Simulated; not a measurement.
# F2H4OSi2: one molecule under many settings, part 2 of 2

Gaussian basis; the settings change from run to run. The steps go on from the part before.

## (7) wB97X/def2-mTZVPP

Options: charge +1, multiplicity 2, a point charge of 0.50 e beside it.

The input, in.yaml:

```yaml
crystal:
  periodic: [false, false, false]
  atoms:
    - {symbol: O, position_ang: [0.246275, 1.857014, 0.435899]}
    - {symbol: Si, position_ang: [0.784697, 0.367650, 0.089686]}
    - {symbol: F, position_ang: [1.734950, 0.412688, -1.186931]}
    - {symbol: F, position_ang: [1.721878, -0.161612, 1.262853]}
    - {symbol: Si, position_ang: [-1.031065, -1.048900, -0.252082]}
    - {symbol: H, position_ang: [0.864314, 2.570826, 0.606082]}
    - {symbol: H, position_ang: [-0.531073, -2.412103, -0.563665]}
    - {symbol: H, position_ang: [-1.841632, -0.542072, -1.388085]}
    - {symbol: H, position_ang: [-1.859943, -1.089791, 0.979043]}
basis:
  gaussian: {orbitals: def2-mTZVPP, point_charges: [{charge: 0.50, position_ang: [4.847, 0.384, -0.833]}]}
total_charge: 1
magnetization: {spin_polarized: true, initial_magnetization: 1}
hamiltonian: {xc: {name: wB97X}}
output: {forces: true}
```

Run with:

```bash
$ dft run in.yaml --threads 2 --pin off --events-out ev --progress --plain --max-ram 22528MiB --backend cpu
```

Log:

```text
Functional definition: wB97X
  name "wB97X"
  cite "Chai & Head-Gordon, J. Chem. Phys. 128, 084106 (2008) doi:10.1063/1.2834918"
  cite "Becke, J. Chem. Phys. 107, 8554 (1997) doi:10.1063/1.475007"
  parameter omega = 0.3/bohr
  parameter cx = 0.157706
  parameter cx1 = 0.726479
  parameter cx2 = 1.04760
  parameter cx3 = -5.70635
  parameter cx4 = 13.2794
  parameter css1 = -4.33879
  parameter css2 = 18.2308
  parameter css3 = -31.7430
  parameter css4 = 17.2901
  parameter cos1 = 2.37031
  parameter cos2 = -11.3995
  parameter cos3 = 6.58405
  parameter cos4 = -3.78132
  # The coefficients of nought are those of the uniform gas.
  exchange = spin_sum(e_x_unif_sr(omega)*poly(b97_u_x, 1 - cx, cx1, cx2, cx3, cx4)) + cx*exact_x_sr(omega)
      + exact_x_lr(omega)
  correlation = spin_sum(e_c_pw_same_spin*poly(b97_u_same, 1, css1, css2, css3, css4))
      + integral(e_c_pw_opposite_spin*poly(b97_u_opposite, 1, cos1, cos2, cos3, cos4))
1175 factors; their error is unknown
413 factors; integrals over basis functions are off by at most 4.6e-6 eV
mean field evaluation 1: about -23279.0690 eV, gradient 6.8e1 eV
mean field evaluation 2: about -23265.8657 eV, gradient 9.2e1 eV
mean field evaluation 4: about -23293.6011 eV, gradient 6.2e0 eV
mean field evaluation 8: about -23293.7639 eV, gradient 4.8e-1 eV
mean field evaluation 16: about -23295.0512 eV, gradient 1.2e-2 eV
mean field evaluation 32: about -23293.7166 eV, gradient 1.2e1 eV
mean field -23295.05118737 eV, -856.0773411829 hartree, gradient 5.2e-5 eV, S^2 0.752806; 6 other end points of the search recorded, 0 dependent functions left out
the calculation of the forces begins
reference -23295.05115692 eV, -856.0773400641 hartree; 29, 28 occupied and 117, 118 virtual orbitals, 1175 factors
Total energy: -23295.05115692 eV, -856.0773400641 hartree
Atom 0 at     0.246275     1.857014     0.435899 Å, force    -0.705629    -1.870045    -0.480103 eV/Å
Atom 1 at     0.784697     0.367650     0.089686 Å, force     3.930833     4.181519     1.221888 eV/Å
Atom 2 at     1.734950     0.412688    -1.186931 Å, force    -0.824091    -0.717680     0.109565 eV/Å
Atom 3 at     1.721878    -0.161612     1.262853 Å, force    -0.973035    -0.567217    -0.584411 eV/Å
Atom 4 at    -1.031065    -1.048900    -0.252082 Å, force    -3.756180    -2.932526    -0.672040 eV/Å
Atom 5 at     0.864314     2.570826     0.606082 Å, force     0.144468     0.359853     0.100435 eV/Å
Atom 6 at    -0.531073    -2.412103    -0.563665 Å, force     0.795104     0.338764     0.082341 eV/Å
Atom 7 at    -1.841632    -0.542072    -1.388085 Å, force     0.598633     0.660050    -0.065475 eV/Å
Atom 8 at    -1.859943    -1.089791     0.979043 Å, force     0.595222     0.558193     0.343783 eV/Å
Dipole moment:    -0.982467    -0.369123    -0.059763 e Å
```

Run time: 21 s. Hardware: 2 threads of AMD EPYC 7R13, shared host; peak memory 0.76 GiB.

Largest force 5.868 eV/Å, ⟨S²⟩ 0.753.

## (8) wB97X/def2-SVPD

This run has charge +1, multiplicity 2, restricted open-shell orbitals, coordinates scaled by 1.25.

The input, in.yaml:

```yaml
crystal:
  periodic: [false, false, false]
  atoms:
    - {symbol: O, position_ang: [0.307844, 2.321268, 0.544874]}
    - {symbol: Si, position_ang: [0.980871, 0.459563, 0.112107]}
    - {symbol: F, position_ang: [2.168687, 0.515859, -1.483663]}
    - {symbol: F, position_ang: [2.152347, -0.202015, 1.578567]}
    - {symbol: Si, position_ang: [-1.288831, -1.311125, -0.315103]}
    - {symbol: H, position_ang: [1.080393, 3.213532, 0.757602]}
    - {symbol: H, position_ang: [-0.663841, -3.015128, -0.704581]}
    - {symbol: H, position_ang: [-2.302040, -0.677590, -1.735107]}
    - {symbol: H, position_ang: [-2.324928, -1.362239, 1.223804]}
basis:
  gaussian: {orbitals: def2-SVPD}
total_charge: 1
magnetization: {spin_polarized: false, initial_magnetization: 1}
hamiltonian: {xc: {name: wB97X}}
```

Same command.

Log:

```text
Functional definition: wB97X
  name "wB97X"
  cite "Chai & Head-Gordon, J. Chem. Phys. 128, 084106 (2008) doi:10.1063/1.2834918"
  cite "Becke, J. Chem. Phys. 107, 8554 (1997) doi:10.1063/1.475007"
  parameter omega = 0.3/bohr
  parameter cx = 0.157706
  parameter cx1 = 0.726479
  parameter cx2 = 1.04760
  parameter cx3 = -5.70635
  parameter cx4 = 13.2794
  parameter css1 = -4.33879
  parameter css2 = 18.2308
  parameter css3 = -31.7430
  parameter css4 = 17.2901
  parameter cos1 = 2.37031
  parameter cos2 = -11.3995
  parameter cos3 = 6.58405
  parameter cos4 = -3.78132
  # The coefficients of nought are those of the uniform gas.
  exchange = spin_sum(e_x_unif_sr(omega)*poly(b97_u_x, 1 - cx, cx1, cx2, cx3, cx4)) + cx*exact_x_sr(omega)
      + exact_x_lr(omega)
  correlation = spin_sum(e_c_pw_same_spin*poly(b97_u_same, 1, css1, css2, css3, css4))
      + integral(e_c_pw_opposite_spin*poly(b97_u_opposite, 1, cos1, cos2, cos3, cos4))
1285 factors; their error is unknown
564 factors; integrals over basis functions are off by at most 2.0e-5 eV
mean field evaluation 1: about -23248.1393 eV, gradient 1.1e2 eV
mean field evaluation 2: about -22773.4470 eV, gradient 3.3e2 eV
mean field evaluation 4: about -23264.5448 eV, gradient 5.5e1 eV
mean field evaluation 8: about -23273.6040 eV, gradient 1.4e1 eV
mean field evaluation 16: about -23274.1809 eV, gradient 8.5e-1 eV
mean field evaluation 32: about -23274.2840 eV, gradient 2.9e-6 eV
mean field evaluation 64: about -23191.1475 eV, gradient 1.2e2 eV
mean field -23274.28396551 eV, -855.3141598563 hartree, gradient 4.3e-6 eV, S^2 0.750000; 5 other end points of the search recorded, 0 dependent functions left out
reference -23274.28391714 eV, -855.3141580785 hartree; 29, 28 occupied and 120, 121 virtual orbitals, 1285 factors
Total energy: -23274.28391714 eV, -855.3141580785 hartree
```

It took 42 s on 2 threads of AMD EPYC 7R13, shared host; peak memory 1 GiB.

## (9) B3LYP/cc-pVTZ-DK

This run has charge -1, multiplicity 2, restricted open-shell orbitals, atoms shaken by 0.08 Å, finite nuclei, D3(BJ) dispersion.

The input, in.yaml:

```yaml
crystal:
  periodic: [false, false, false]
  atoms:
    - {symbol: O, position_ang: [0.142159, 1.910191, 0.438967]}
    - {symbol: Si, position_ang: [0.716645, 0.372976, -0.021434]}
    - {symbol: F, position_ang: [1.832514, 0.490687, -1.229119]}
    - {symbol: F, position_ang: [1.915237, -0.291578, 1.331738]}
    - {symbol: Si, position_ang: [-1.027307, -1.027147, -0.240057]}
    - {symbol: H, position_ang: [0.814641, 2.676402, 0.650509]}
    - {symbol: H, position_ang: [-0.603152, -2.403267, -0.586815]}
    - {symbol: H, position_ang: [-1.850802, -0.539970, -1.375322]}
    - {symbol: H, position_ang: [-1.940677, -1.188287, 0.968505]}
basis:
  gaussian: {orbitals: cc-pVTZ-DK, nuclear_model: gaussian}
total_charge: -1
magnetization: {spin_polarized: false, initial_magnetization: 1}
hamiltonian: {xc: {name: B3LYP}, dispersion: d3bj}
output: {forces: true}
```

Launched as before.

Log:

```text
Functional definition: B3LYP
  name "B3LYP"
  cite "Stephens, Devlin, Chabalowski & Frisch, J. Phys. Chem. 98, 11623 (1994) doi:10.1021/j100096a001"
  cite "Becke, Phys. Rev. A 38, 3098 (1988) doi:10.1103/PhysRevA.38.3098"
  cite "Lee, Yang & Parr, Phys. Rev. B 37, 785 (1988) doi:10.1103/PhysRevB.37.785"
  cite "Vosko, Wilk & Nusair, Can. J. Phys. 58, 1200 (1980) doi:10.1139/p80-159"
  parameter a0 = 0.2
  parameter ax = 0.72
  parameter ac = 0.81
  exchange = (1 - a0 - ax)*slater_x + ax*b88_x + a0*exact_x
  correlation = (1 - ac)*vwn_rpa_c + ac*lyp_c
1269 factors; their error is unknown
mean field evaluation 1: about -23344.7510 eV, gradient 3.8e1 eV
mean field evaluation 2: about -23340.6386 eV, gradient 6.1e1 eV
mean field evaluation 4: about -23347.3530 eV, gradient 1.1e1 eV
mean field evaluation 8: about -23348.0444 eV, gradient 8.6e-1 eV
mean field evaluation 16: about -23348.0809 eV, gradient 7.1e-2 eV
mean field evaluation 32: about -23348.0810 eV, gradient 2.2e-4 eV
mean field evaluation 64: about -23347.9151 eV, gradient 8.1e-1 eV
mean field -23348.08096424 eV, -858.0261495380 hartree, gradient 3.4e-6 eV, S^2 0.750000; 8 other end points of the search recorded, 0 dependent functions left out
the calculation of the forces begins
reference -23348.08124375 eV, -858.0261598101 hartree; 30, 29 occupied and 184, 185 virtual orbitals, 1269 factors
Total energy: -23348.39699719 eV, -858.0377635347 hartree
Relativity: scalar
Atom 0 at     0.142159     1.910191     0.438967 Å, force     1.993856     0.712460     0.134977 eV/Å
Atom 1 at     0.716645     0.372976    -0.021434 Å, force     1.196688    -0.977904     2.199242 eV/Å
Atom 2 at     1.832514     0.490687    -1.229119 Å, force     0.285855     0.718532     0.451790 eV/Å
Atom 3 at     1.915237    -0.291578     1.331738 Å, force    -1.970033     1.255140    -2.405045 eV/Å
Atom 4 at    -1.027307    -1.027147    -0.240057 Å, force     0.531457     0.649527     0.041332 eV/Å
Atom 5 at     0.814641     2.676402     0.650509 Å, force    -1.201148    -1.621273    -0.703990 eV/Å
Atom 6 at    -0.603152    -2.403267    -0.586815 Å, force     0.026656    -0.470380     0.194210 eV/Å
Atom 7 at    -1.850802    -0.539970    -1.375322 Å, force    -0.342669     0.172435     0.033773 eV/Å
Atom 8 at    -1.940677    -1.188287     0.968505 Å, force    -0.520662    -0.438538     0.053710 eV/Å
Dipole moment:     0.181056     0.357266    -0.162352 e Å
```

It took 39 s on 2 threads of AMD EPYC 7R13, shared host; peak memory 1.1 GiB.

Largest force 3.353 eV/Å.

## (10) wB97X/def2-TZVPP

Set apart from the defaults: atoms shaken by 0.03 Å, a point charge of -1.00 e beside it.

The input, in.yaml:

```yaml
crystal:
  periodic: [false, false, false]
  atoms:
    - {symbol: O, position_ang: [0.232241, 1.841302, 0.446517]}
    - {symbol: Si, position_ang: [0.896879, 0.327841, 0.083025]}
    - {symbol: F, position_ang: [1.770588, 0.418870, -1.201138]}
    - {symbol: F, position_ang: [1.709855, -0.189129, 1.199896]}
    - {symbol: Si, position_ang: [-1.040112, -1.028123, -0.278634]}
    - {symbol: H, position_ang: [0.873199, 2.574320, 0.622421]}
    - {symbol: H, position_ang: [-0.557625, -2.405255, -0.634286]}
    - {symbol: H, position_ang: [-1.833708, -0.558583, -1.363551]}
    - {symbol: H, position_ang: [-1.809302, -1.047451, 0.916040]}
basis:
  gaussian: {orbitals: def2-TZVPP, point_charges: [{charge: -1.00, position_ang: [6.055, -0.465, -0.253]}]}
hamiltonian: {xc: {name: wB97X}}
output: {forces: true}
```

Launched as before.

Log:

```text
Functional definition: wB97X
  name "wB97X"
  cite "Chai & Head-Gordon, J. Chem. Phys. 128, 084106 (2008) doi:10.1063/1.2834918"
  cite "Becke, J. Chem. Phys. 107, 8554 (1997) doi:10.1063/1.475007"
  parameter omega = 0.3/bohr
  parameter cx = 0.157706
  parameter cx1 = 0.726479
  parameter cx2 = 1.04760
  parameter cx3 = -5.70635
  parameter cx4 = 13.2794
  parameter css1 = -4.33879
  parameter css2 = 18.2308
  parameter css3 = -31.7430
  parameter css4 = 17.2901
  parameter cos1 = 2.37031
  parameter cos2 = -11.3995
  parameter cos3 = 6.58405
  parameter cos4 = -3.78132
  # The coefficients of nought are those of the uniform gas.
  exchange = spin_sum(e_x_unif_sr(omega)*poly(b97_u_x, 1 - cx, cx1, cx2, cx3, cx4)) + cx*exact_x_sr(omega)
      + exact_x_lr(omega)
  correlation = spin_sum(e_c_pw_same_spin*poly(b97_u_same, 1, css1, css2, css3, css4))
      + integral(e_c_pw_opposite_spin*poly(b97_u_opposite, 1, cos1, cos2, cos3, cos4))
1281 factors; their error is unknown
269 factors; integrals over basis functions are off by at most 1.1e-5 eV
mean field evaluation 1: about -23302.1887 eV, gradient 6.1e1 eV
mean field evaluation 2: about -23301.4941 eV, gradient 6.8e1 eV
mean field evaluation 4: about -23307.8168 eV, gradient 2.4e0 eV
mean field evaluation 8: about -23307.8499 eV, gradient 4.2e-2 eV
mean field evaluation 16: about -23307.8499 eV, gradient 2.8e-5 eV
mean field -23307.84994243 eV, -856.5476867561 hartree, gradient 2.8e-5 eV, S^2 0.000000; 0 other end points of the search recorded, 0 dependent functions left out
the calculation of the forces begins
reference -23307.84990678 eV, -856.5476854459 hartree; 29, 29 occupied and 204, 204 virtual orbitals, 1281 factors
Total energy: -23307.84990678 eV, -856.5476854459 hartree
Atom 0 at     0.232241     1.841302     0.446517 Å, force     1.717291    -0.050858     0.017739 eV/Å
Atom 1 at     0.896879     0.327841     0.083025 Å, force    -4.774088     2.574310    -2.953803 eV/Å
Atom 2 at     1.770588     0.418870    -1.201138 Å, force     0.563316     0.123771    -0.844289 eV/Å
Atom 3 at     1.709855    -0.189129     1.199896 Å, force     2.889453    -1.742586     3.949378 eV/Å
Atom 4 at    -1.040112    -1.028123    -0.278634 Å, force     2.253766    -0.336114    -0.228153 eV/Å
Atom 5 at     0.873199     2.574320     0.622421 Å, force    -0.956645    -1.146836    -0.287659 eV/Å
Atom 6 at    -0.557625    -2.405255    -0.634286 Å, force    -0.230542     0.205126     0.163236 eV/Å
Atom 7 at    -1.833708    -0.558583    -1.363551 Å, force    -0.692262     0.468352    -0.883880 eV/Å
Atom 8 at    -1.809302    -1.047451     0.916040 Å, force    -0.751787    -0.115513     1.048845 eV/Å
Dipole moment:     0.281174     0.129493     0.097660 e Å
```

Wall time 12 s (2 threads of AMD EPYC 7R13, shared host); peak memory 0.8 GiB.

Largest force 6.176 eV/Å, dipole 1.56 D.

## (11) All runs side by side

```tsv
level	charge	multiplicity	geometry	functions	energy (eV)	time
B2PLYP/cc-pVDZ	-1	2	relaxed	98	-23290.432	18 s
B2GP-PLYP/cc-pVDZ	1	2	shaken	98	-23277.094	10 s
SVWN5/def2-TZVPP	0	1	shaken	233	-23197.404	13 s
B3LYP/def2-TZVPD	0	1	relaxed	242	-23311.808	4.5 s
r2SCANh/STO-3G	0	1	relaxed	37	-23008.876	0.6 s
wB97X/def2-mTZVPP	1	2	relaxed, point charge	146	-23295.051	21 s
wB97X/def2-SVPD	1	2	scaled	149	-23274.284	42 s
B3LYP/cc-pVTZ-DK	-1	2	shaken	214	-23348.397	39 s
wB97X/def2-TZVPP	0	1	shaken, point charge	233	-23307.850	12 s
```

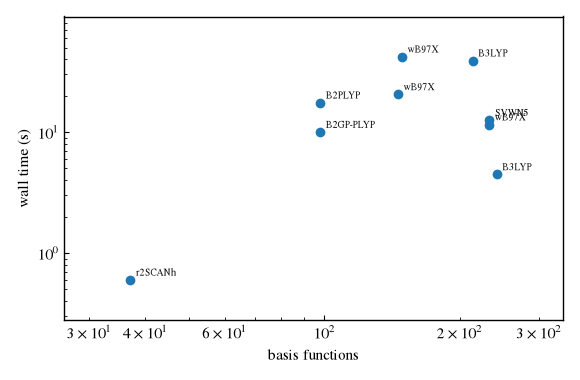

Wall time against the number of basis functions (shared host).

## (12) What came out

The summary covers parts 1 to 2.

| quantity | value |
| --- | --- |
| runs | 9 |
| quickest | r2SCANh/STO-3G, 0.6 s |
| slowest | wB97X/def2-SVPD, 42 s |
| spread of total energies, same state and geometry | 302.9 eV |

In words: Run time spans a factor of 70, from r2SCANh/STO-3G to wB97X/def2-SVPD. The jobs differ in tasks and options as well as level. Total energies at one charge and spin differ by 303 eV between levels, so only differences within one level mean anything.
